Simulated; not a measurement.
# ZnS: how well the lattice conducts heat

ZnS, cubic, space group F4̄3m (No. 216), a = 5.389 Å. r²SCAN force constants from the program, at the computed lattice constants; third-order terms from a 3 × 3 × 3 supercell, between atoms up to 4.6 Å apart, 19 × 19 × 19 phonon wavevectors.

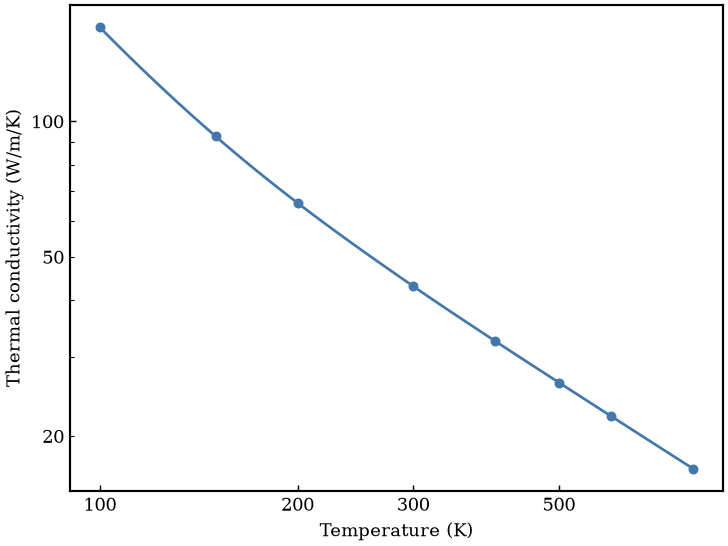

At 300 K the lattice conducts 43 W/m/K. From 300 K up the conductivity falls as T to the power −0.95, close to the 1/T that scattering between three phonons gives. Three-phonon scattering and scattering by natural isotopes are included, solved beyond the relaxation-time approximation. Four-phonon processes, which would lower the values, aren't included, nor are surfaces and defects, which limit real samples at low temperature.

Measured cost: 3.4 min on 1 × NVIDIA GB200 with 18 threads of Arm Neoverse V2, shared host (finite-displacement phonons and thermal conductivity, r2SCAN, ZnS, 2 atoms in the unit cell, k-mesh 6×6×6, cutoff 500 eV, q-mesh 6×6×6, third-order supercell 3×3×3, dense mesh 19×19×19).
